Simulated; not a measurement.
# How the valence spectrum of RbBr changes with photon energy

RbBr, cubic, space group Fm3̄m (No. 225); a = 6.854 Å. An HSE06 calculation by the program (a plane-wave cutoff of 420 eV and 6 × 6 × 6 k-points). Each shell's density of states is weighted with its atomic cross section and its angular factor (unpolarised light, analyser at 45°) and broadened (Gaussian of 0.1 eV, Lorentzian of 0.05 eV).

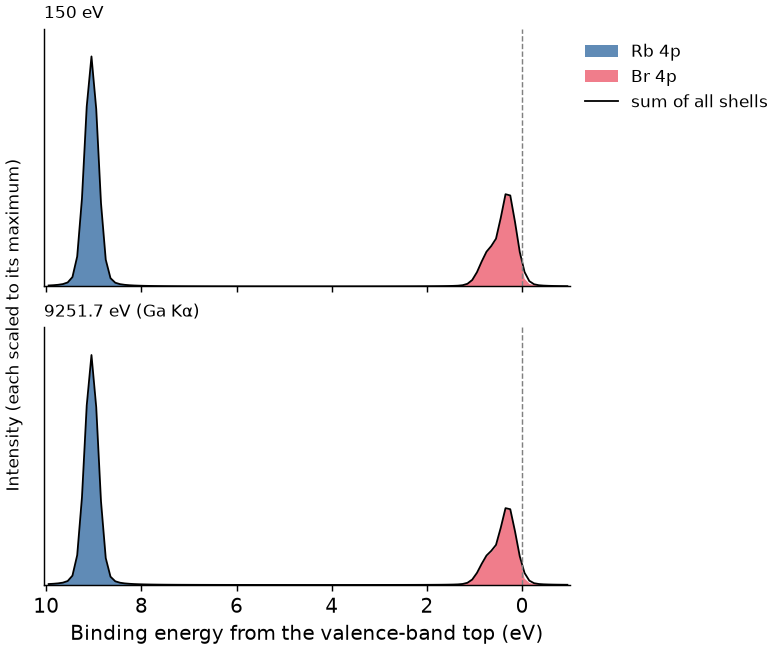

At 150 eV the plotted intensity is mainly Rb 4p (61 %) with Br 4p (39 %). At 9251.7 eV the plotted intensity is mainly Rb 4p (64 %) with Br 4p (34 %). Other strong lines lie outside the plot: Br 4s at 13.1 eV (with 9251.7 eV photons) and Rb 4s at 26.1 eV (with 9251.7 eV photons).

Kohn–Sham levels stand in for ionisation energies here, which is an approximation.

Run time: 18 s on 2 threads of Arm Neoverse V1, shared host (SCF and DOS, HSE06, RbBr, 2 atoms, k-mesh 6×6×6, cutoff 420 eV).
